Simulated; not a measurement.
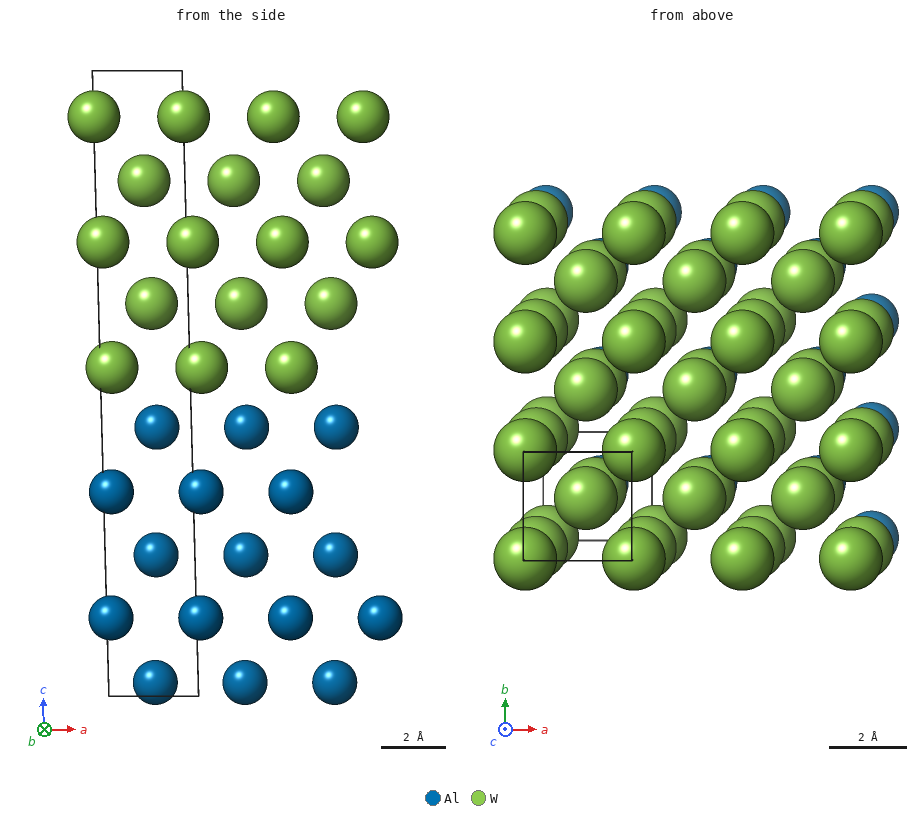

A spheres-only picture of a periodic stack of two materials, seen from the side and from above; the box is the simulation cell in a reduced setting, and 3×3 cells are drawn in the plane (a layer on the cell's face shows at both ends).

Q: Which materials form the stack, and in what orientation?

A: Al (1 0 0) (Fm-3m, 5 atoms) and W (1 0 0) (Fm-3m, 5 atoms).

Q: Give the in-plane cell and the period of the stack.

A: The in-plane vectors are 2.84 and 2.84 Å long, those of Al, to which W is strained; the stack repeats after 19.8 Å.

The atoms and the stacking vector were relaxed with the program, DFT PBEsol, scalar-relativistic, plane waves, PAW, the in-plane cell held. The two parents, named as they started, are listed structures, not always the stable forms, and thin layers can change their stacking on relaxation.

Time and hardware: the PBEsol cell relaxation behind this (10 atoms in its input) took 4 min (wall time) on one thread (processor not recorded). The program was a development build.
